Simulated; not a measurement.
## In31Se32 (charge −2): single-point calculation (part 1 of 3)

In31Se32 (defect cell, 63 atoms in the cell, total charge −2), computed with DFT PBE, scalar-relativistic, plane waves, PAW, spin-polarised.

The structure derives from an entry of the Crystallography Open Database.

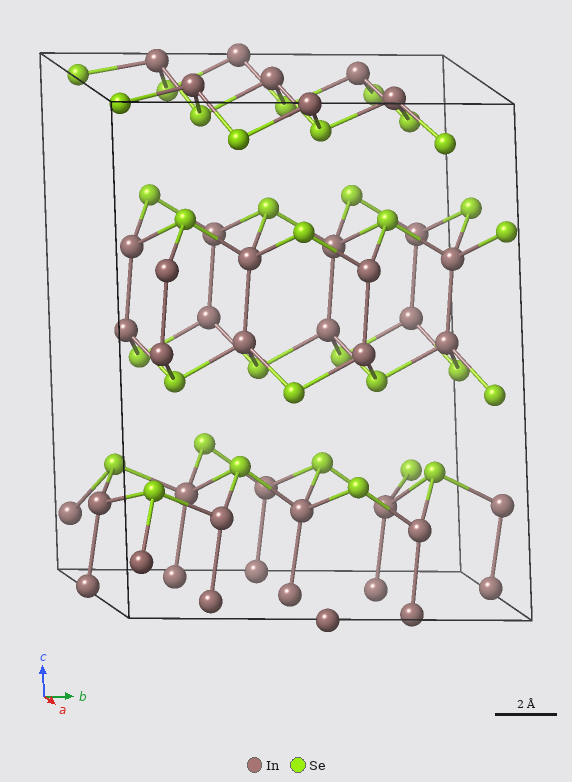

**Figure 1.** The structure (ball-and-stick view of the cell of the calculation, seen slightly off an axis). An atom can appear more than once, as a periodic image. Near neighbours in the periodic cell (some may lie outside the picture): In has 1 In at 2.78 to 2.82 Å and 3 Se at 2.57 to 2.69 Å; In has 5 Se at 2.70 to 2.85 Å; Se has 3 In at 2.63 to 2.85 Å; Se has 2 In at 2.57 to 2.58 Å.

## Results in brief

- outcome: converged
- electrons treated: 917
- free energy: −348559.0591 eV
- Fermi energy: 7.772 eV
- gap on the k-point mesh: none (metallic)
- net moment of the cell: 0.00 μB
- integrated absolute moment: 0.00 μB
- largest force (length of the vector): 0.317 eV/Å
- hardware: 8 threads of Arm Neoverse V2, 24 GiB of memory available, shared host
- wall time: 2.9 min (CPU time 22 min)
- peak memory: 12 GiB

## Notes

Notes on the run: some starting moments were not kept. The cell is charged and computed with a neutralising background, so its energy and pressure depend on the cell and aren't those of a real crystal.

## Input
```yaml
crystal:
  lattice:
    - [-4.0, -6.928203, 0.0]
    - [12.0, -6.928203, 0.0]
    - [0.0, 2.309401, 16.88]
  atoms:
    - { symbol: In, position: [0.5034277017, -0.0139226952, 0.015263337] }
    - { symbol: In, position: [0.2519945643, 0.2461095207, 0.0102677736] }
    - { symbol: In, position: [0.3751938789, 0.1252248923, 0.4991775372] }
    - { symbol: In, position: [0.7533116369, 0.2466975584, 0.0101521369] }
    - { symbol: In, position: [0.8755703638, 0.1247302753, 0.4996961535] }
    - { symbol: In, position: [0.5009123004, 0.4875863892, 0.0002471296] }
    - { symbol: In, position: [0.6254665447, 0.3741410744, 0.5003722088] }
    - { symbol: In, position: [-0.000307214, 0.4928575869, -0.0019446571] }
    - { symbol: In, position: [0.1254260404, 0.3744339936, 0.501070292] }
    - { symbol: In, position: [0.7505505, 0.7456594283, -0.0132745929] }
    - { symbol: In, position: [0.8758707597, 0.6267139307, 0.501816621] }
    - { symbol: In, position: [0.2439567163, 0.7455581155, -0.0131489588] }
    - { symbol: In, position: [0.3752504411, 0.6268715456, 0.5016610848] }
    - { symbol: In, position: [0.1252910802, 0.8769561611, 0.5019934651] }
    - { symbol: In, position: [0.6258433653, 0.8770699046, 0.501626104] }
    - { symbol: In, position: [0.0259917413, 0.0311446345, 0.1110511377], spin: 0.2 }
    - { symbol: In, position: [0.5440158601, 0.0153565219, 0.1796021208] }
    - { symbol: In, position: [0.2963973331, 0.2746261187, 0.1749259434] }
    - { symbol: In, position: [0.4166246347, 0.1394305713, 0.6652308957] }
    - { symbol: In, position: [0.7905253967, 0.2747474677, 0.1748866822] }
    - { symbol: In, position: [0.9168023422, 0.1383625976, 0.6659615981] }
    - { symbol: In, position: [0.5417312835, 0.5171960241, 0.1669094563] }
    - { symbol: In, position: [0.6668338177, 0.3878708713, 0.6662652894] }
    - { symbol: In, position: [0.0411186995, 0.5167114672, 0.1641534895] }
    - { symbol: In, position: [0.1664500605, 0.3880387655, 0.666843058] }
    - { symbol: In, position: [0.7788202688, 0.7673939691, 0.1523433774] }
    - { symbol: In, position: [0.916959245, 0.6396260999, 0.6677229102] }
    - { symbol: In, position: [0.2966165316, 0.7674195565, 0.1523965285] }
    - { symbol: In, position: [0.4167339254, 0.6406828432, 0.6676291763] }
    - { symbol: In, position: [0.1661791682, 0.8909350766, 0.6686416318] }
    - { symbol: In, position: [0.6681226671, 0.8910474342, 0.6682679072] }
    - { symbol: Se, position: [0.2004916306, 0.0579922449, 0.9772335481], spin: 0.2 }
    - { symbol: Se, position: [0.7874766373, 0.0585341285, 0.9772986457], spin: 0.2 }
    - { symbol: Se, position: [0.4810707254, 0.3099605446, 0.9253130519] }
    - { symbol: Se, position: [0.6063381141, 0.2016735238, 0.4215430512] }
    - { symbol: Se, position: [0.9820278705, 0.3159845401, 0.9268893576] }
    - { symbol: Se, position: [0.1055233874, 0.202493381, 0.4222105153] }
    - { symbol: Se, position: [0.7262172536, 0.5649784399, 0.9204192818] }
    - { symbol: Se, position: [0.8567182395, 0.4535649899, 0.424975992] }
    - { symbol: Se, position: [0.2350865625, 0.5647834517, 0.9206183225] }
    - { symbol: Se, position: [0.3562140578, 0.4535204971, 0.4250897831] }
    - { symbol: Se, position: [0.9810181553, 0.8286302062, 0.921004687], spin: 0.2 }
    - { symbol: Se, position: [0.1059315103, 0.7037289118, 0.4242203771] }
    - { symbol: Se, position: [0.4794033135, 0.8294531869, 0.9162657912] }
    - { symbol: Se, position: [0.6064159352, 0.7033335962, 0.4247446315] }
    - { symbol: Se, position: [0.3555068678, 0.9517801899, 0.4227252897] }
    - { symbol: Se, position: [0.8559343014, 0.951775732, 0.4223376739] }
    - { symbol: Se, position: [0.2803505768, 0.1021454077, 0.230424512] }
    - { symbol: Se, position: [0.8325238964, 0.1023618627, 0.2307499313] }
    - { symbol: Se, position: [0.5631192362, 0.364103546, 0.25400532] }
    - { symbol: Se, position: [0.6861485497, 0.2280192809, 0.7436527721] }
    - { symbol: Se, position: [0.0624118041, 0.3641911331, 0.2504840585] }
    - { symbol: Se, position: [0.18625057, 0.2278039665, 0.7437593341] }
    - { symbol: Se, position: [0.8124084956, 0.6129815275, 0.2380069823] }
    - { symbol: Se, position: [0.935357824, 0.4783012396, 0.7433438992] }
    - { symbol: Se, position: [0.3065517546, 0.612858734, 0.2379553884] }
    - { symbol: Se, position: [0.4359104779, 0.4785385728, 0.7426807183] }
    - { symbol: Se, position: [0.0497013946, 0.8770017393, 0.200876689] }
    - { symbol: Se, position: [0.1853962352, 0.7296723934, 0.744892447] }
    - { symbol: Se, position: [0.5608115311, 0.8470563724, 0.2448430612] }
    - { symbol: Se, position: [0.6866149617, 0.7298136196, 0.7445970964] }
    - { symbol: Se, position: [0.4364282041, 0.9814316967, 0.7451385432] }
    - { symbol: Se, position: [0.9367039566, 0.9810284087, 0.7466810013] }
magnetization:
  spin_polarized: true
total_charge: -2
basis:
  ecutwfc: 420
  fft_grid_basis: typed
kpoints:
  mp_grid: { grid: [2, 1, 1] }
hamiltonian:
  xc: pbe
  pseudopotentials: { kind: paw }
scf:
  occupations: { method: gaussian, width: 0.05 }
output:
  forces: true
  stress: false
  eigenvalues: true
  bader: true
  write_density: true
  volumetric_format: npy
  populations: true
```

Command:
```bash
dft run input.yaml --threads 8 --pin off --max-ram 16384MiB --backend cpu --events-out ev --progress --plain --runs-dir out
```

## Output
```
Engine: dft, aarch64-unknown-linux-gnu
Pseudopotentials: kind: paw
Pseudopotential: In, paw, valence charge 13, recommended cutoff 420 eV (normal), In.paw
Pseudopotential: Se, paw, valence charge 16, recommended cutoff 420 eV (normal), Se.paw
Functional definition: PBE
  parameter kappa = 0.804
  parameter beta = 0.06672455060314922
  exchange = pbe_x(kappa = kappa, mu = beta*pi^2/3)
  correlation = pbe_c(beta = beta)
Crystal: 63 atoms, lattice volume = 1871.169 Å³
Basis set: ecut = 420 eV, 36627 PW (Γ), exchange–correlation on 108×192×240 points (8 copies of the dense FFT grid, shifted against one another)
Bands: 551, of which v1, the nominal top of the filled ones, is band 459 counted from 1 (458 counted from 0)
Symmetry: 1 space group operations
Space group: P1 (ITA 1), of the structure as read, at distance tolerance 1.2e-4 Å
Magnetic group: BNS 1.1 (UNI 1), of the structure as read, at distance tolerance 1.2e-4 Å
k-points: 2
Non-local potential: In, projectors of the file, l = 0: 2, l = 1: 2, l = 2: 2, l = 3: 2
Non-local potential: Se, projectors of the file, l = 0: 2, l = 1: 2, l = 2: 3, l = 3: 1
PAW form: soft (Blöchl's): semilocal exchange-correlation on the pseudo side does not see the compensation charge
PAW one-centre angular grid: In, 590 points (default); XC on 64 Gauss nodes
PAW one-centre angular grid: Se, 590 points (default); XC on 64 Gauss nodes
Starting moments: Σ|m| = 0.8 μB on 4 of 63 sites
Initial wavefunctions: pseudopotential atomic-orbital guess
Functional: x = pbe(κ = 0.804, μ = 0.2195149727645171), c = pbe(β = 0.06672455060314922)
SCF iter   1: F=—  HF=-348601.617520 eV  |F-HF|=—  |Δ(HF+E_count)|=         —  Δρ=2.55e-2 (↑2.55e-2 ↓2.48e-2)  dr2=2.44e2  dr2_m=1.92e-1  M=0.003 μB ∫|m|=0.110 μB  β_m=0.30  ethr=3.10e-3  ⟨swp⟩=6.0  Hψ=8628  notcnv=0
preconditioner: auto → Resta (q_TF=auto, 2.423 Å⁻¹)  ε∞=3.1  [insulator: Δε(μ)=0.148 eV  Ē_g=14.379 eV  σ=0.050 eV  W_gap=0.96  n_scr=444 (ndim 8)  ℏωp=21.0 eV  f_vac=0.046  D(μ)=2.34/eV (n_scr^D=4)  ε∞_Penn≈3.1]
spin=Collinear: Resta preconditioning applied to the charge; magnetization (m = ρ↑ − ρ↓) channel mixes plain (no charge-response kernel on spin).
SCF iter   2: F=—  HF=-348565.466552 eV  |F-HF|=—  |Δ(HF+E_count)|=    3.62e1  Δρ=1.30e-2 (↑1.30e-2 ↓1.24e-2)  dr2=2.63e1  dr2_m=9.49e-2  M=0.000 μB ∫|m|=0.073 μB  β_m=0.30  ethr=3.10e-3  ⟨swp⟩=3.0  Hψ=3796  notcnv=0  defer=336
SCF iter   3: F=—  HF=-348560.234272 eV  |F-HF|=—  |Δ(HF+E_count)|=    5.23e0  Δρ=7.93e-3 (↑7.93e-3 ↓7.47e-3)  dr2=3.34e0  dr2_m=4.69e-2  M=0.000 μB ∫|m|=0.054 μB  β_m=0.30  ethr=2.87e-3  ⟨swp⟩=3.0  Hψ=2620  notcnv=0  defer=344
SCF iter   4: F=—  HF=-348559.151185 eV  |F-HF|=—  |Δ(HF+E_count)|=    1.08e0  Δρ=2.54e-3 (↑2.54e-3 ↓2.35e-3)  dr2=8.45e-1  dr2_m=2.30e-2  M=0.000 μB ∫|m|=0.041 μB  β_m=0.30  ethr=3.64e-4  ⟨swp⟩=5.5  Hψ=3760  notcnv=0  defer=344
SCF iter   5: F=—  HF=-348559.039118 eV  |F-HF|=—  |Δ(HF+E_count)|=   1.12e-1  Δρ=1.10e-3 (↑1.04e-3 ↓1.10e-3)  dr2=3.70e-2  dr2_m=1.14e-2  M=0.000 μB ∫|m|=0.032 μB  β_m=0.30  ethr=9.21e-5  ⟨swp⟩=3.0  Hψ=2660  notcnv=0  defer=344
SCF iter   6: F=—  HF=-348559.045569 eV  |F-HF|=—  |Δ(HF+E_count)|=   6.45e-3  Δρ=7.86e-4 (↑7.19e-4 ↓7.86e-4)  dr2=1.50e-2  dr2_m=5.61e-3  M=0.000 μB ∫|m|=0.025 μB  β_m=0.30  ethr=4.03e-6  ⟨swp⟩=2.0  Hψ=3694  notcnv=0  defer=344
SCF iter   7: F=—  HF=-348559.057590 eV  |F-HF|=—  |Δ(HF+E_count)|=   1.20e-2  Δρ=4.50e-4 (↑4.25e-4 ↓4.50e-4)  dr2=6.15e-3  dr2_m=2.77e-3  M=0.000 μB ∫|m|=0.020 μB  β_m=0.30  ethr=1.64e-6  ⟨swp⟩=2.0  Hψ=3694  notcnv=0  defer=344
Mixer restart at iter 7: flushing history
spin-set hold released at iteration 7 (site moments contracting): the magnetisation degrees of freedom join the quasi-Newton model from the next iteration; the mixer history was flushed
SCF iter   8: F=—  HF=-348559.056579 eV  |F-HF|=—  |Δ(HF+E_count)|=   1.01e-3  Δρ=3.09e-4 (↑2.94e-4 ↓3.09e-4)  dr2=1.53e-3  dr2_m=1.37e-3  M=0.000 μB ∫|m|=0.015 μB  β_m=0.50  ethr=6.71e-7  ⟨swp⟩=2.5  Hψ=3658  notcnv=0  defer=344
SCF iter   9: F=—  HF=-348559.057871 eV  |F-HF|=—  |Δ(HF+E_count)|=   1.29e-3  Δρ=9.65e-5 (↑9.29e-5 ↓9.65e-5)  dr2=3.67e-4  dr2_m=1.11e-4  M=0.000 μB ∫|m|=0.007 μB  β_m=0.62  ethr=1.67e-7  ⟨swp⟩=2.0  Hψ=3694  notcnv=0  defer=344
SCF iter  10: F=—  HF=-348559.058455 eV  |F-HF|=—  |Δ(HF+E_count)|=   5.84e-4  Δρ=2.20e-5 (↑2.16e-5 ↓2.20e-5)  dr2=9.30e-5  dr2_m=6.90e-7  M=0.000 μB ∫|m|=0.002 μB  β_m=0.75  ethr=4.00e-8  ⟨swp⟩=2.0  Hψ=2434  notcnv=0  defer=344
SCF iter  11: F=—  HF=-348559.059110 eV  |F-HF|=—  |Δ(HF+E_count)|=   6.55e-4  Δρ=1.45e-5 (↑1.45e-5 ↓1.37e-5)  dr2=9.74e-5  dr2_m=2.82e-7  M=-0.000 μB ∫|m|=0.001 μB  β_m=0.75  ethr=1.01e-8  ⟨swp⟩=2.0  Hψ=2719  notcnv=0  defer=344
SCF iter  12: F=—  HF=-348559.059134 eV  |F-HF|=—  |Δ(HF+E_count)|=   2.44e-5  Δρ=5.83e-6 (↑5.83e-6 ↓5.82e-6)  dr2=1.44e-5  dr2_m=6.65e-8  M=-0.000 μB ∫|m|=0.000 μB  β_m=0.71  ethr=1.01e-8  ⟨swp⟩=2.5  Hψ=2304  notcnv=0  defer=344
SCF iter  13: F=—  HF=-348559.059139 eV  |F-HF|=—  |Δ(HF+E_count)|=   4.65e-6  Δρ=1.52e-6 (↑1.51e-6 ↓1.52e-6)  dr2=7.11e-7  dr2_m=4.11e-9  M=-0.000 μB ∫|m|=0.000 μB  β_m=0.66  ethr=1.57e-9  ⟨swp⟩=2.0  Hψ=3302  notcnv=0  defer=344
SCF iter  14: F=—  HF=-348559.059139 eV  |F-HF|=—  |Δ(HF+E_count)|=   3.29e-7  Δρ=7.18e-7 (↑7.18e-7 ↓6.66e-7)  dr2=4.40e-8  dr2_m=2.64e-9  M=-0.000 μB ∫|m|=0.000 μB  β_m=0.80  ethr=1.09e-11  ⟨swp⟩=10.5  Hψ=12354  notcnv=0
SCF iter  15: F=-348559.059139 eV  HF=-348559.059139 eV  |F-HF|=1.05e-8  |Δ(HF+E_count)|=   1.03e-7  Δρ=2.99e-7 (↑2.59e-7 ↓2.99e-7)  dr2=1.10e-8  dr2_m=2.26e-10  M=0.000 μB ∫|m|=0.000 μB  ethr=4.80e-12  ⟨swp⟩=3.0  Hψ=5372  notcnv=0
SCF 1 converged in 15 iterations: F = -348559.059139 eV  dr2 = 1.10e-8
  greatest PAW one-centre occupation: 1.000 electrons in one spin orbital (limit 2), on the Se atom at site 58 (counted from 0), in its partial waves of l = 2
```

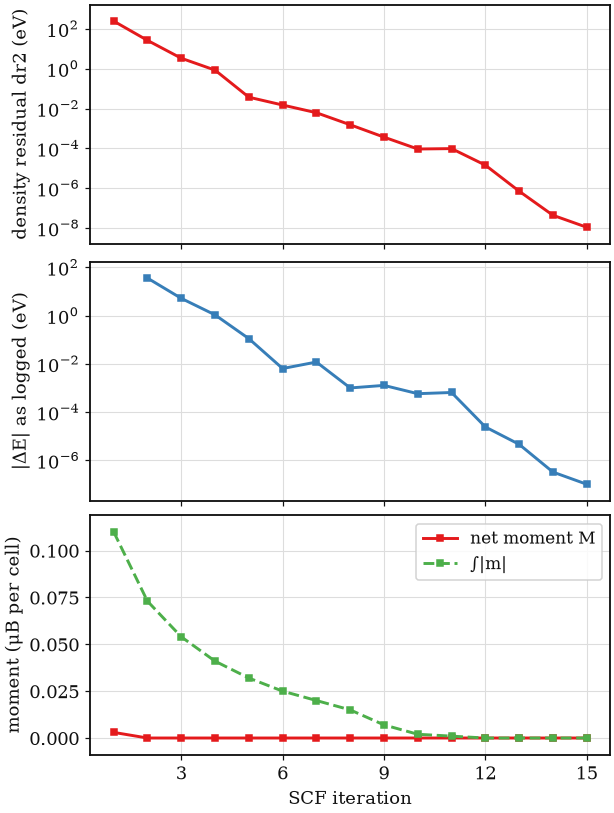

**Figure 2.** Convergence of the self-consistent field: density residual dr2, size of the energy change and magnetic moment against the SCF iteration. The residual falls almost steadily, with no more than small rises. The net moment stays at 0.0 μB per cell, and ∫|m| falls to zero.
